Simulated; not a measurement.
# Real and imaginary parts of ε for CsCl

CsCl in the cubic space group Pm3̄m, a = 4.065 Å. The response was computed with PBEsol, for independent particles, on a mesh of 8 × 8 × 8 k-points with the bands interpolated in between, with Gaussian lines of 0.17 eV full width.

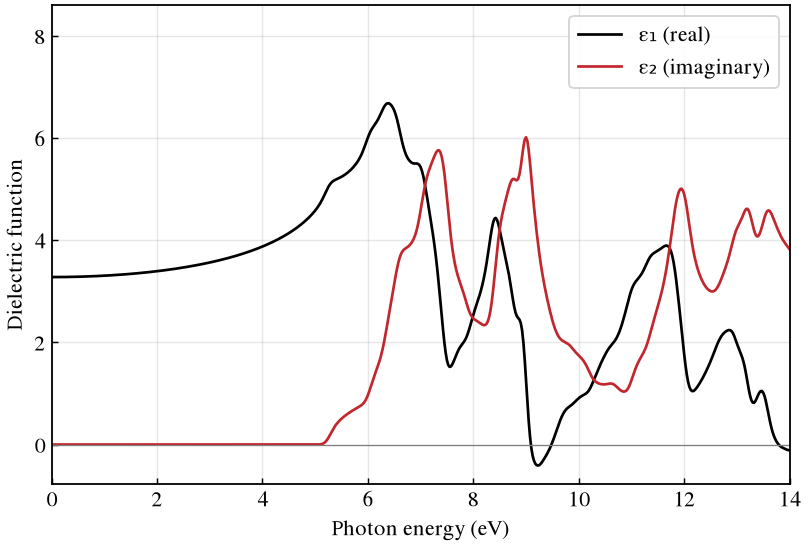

**What refractive index does the plot give for light well below the gap?** √3.28 = 1.81.

**At which photon energy is ε₂ largest?** At 9.0 eV, though the peak at 7.3 eV comes close.

The attraction between electron and hole is left out; with a gap this wide it binds excitons that shape the first part of a measured spectrum. Local fields are left out too. PBEsol as a rule gives too small a gap, so direct absorption probably starts at a higher energy in the real crystal.

Cost of the run (SCF, optical response and bands, PBEsol, CsCl, 2 atoms, k-mesh 6×6×6, cutoff 420 eV, dense mesh 8×8×8): 5.3 s of wall time on 4 threads of Arm Neoverse V2, shared host.
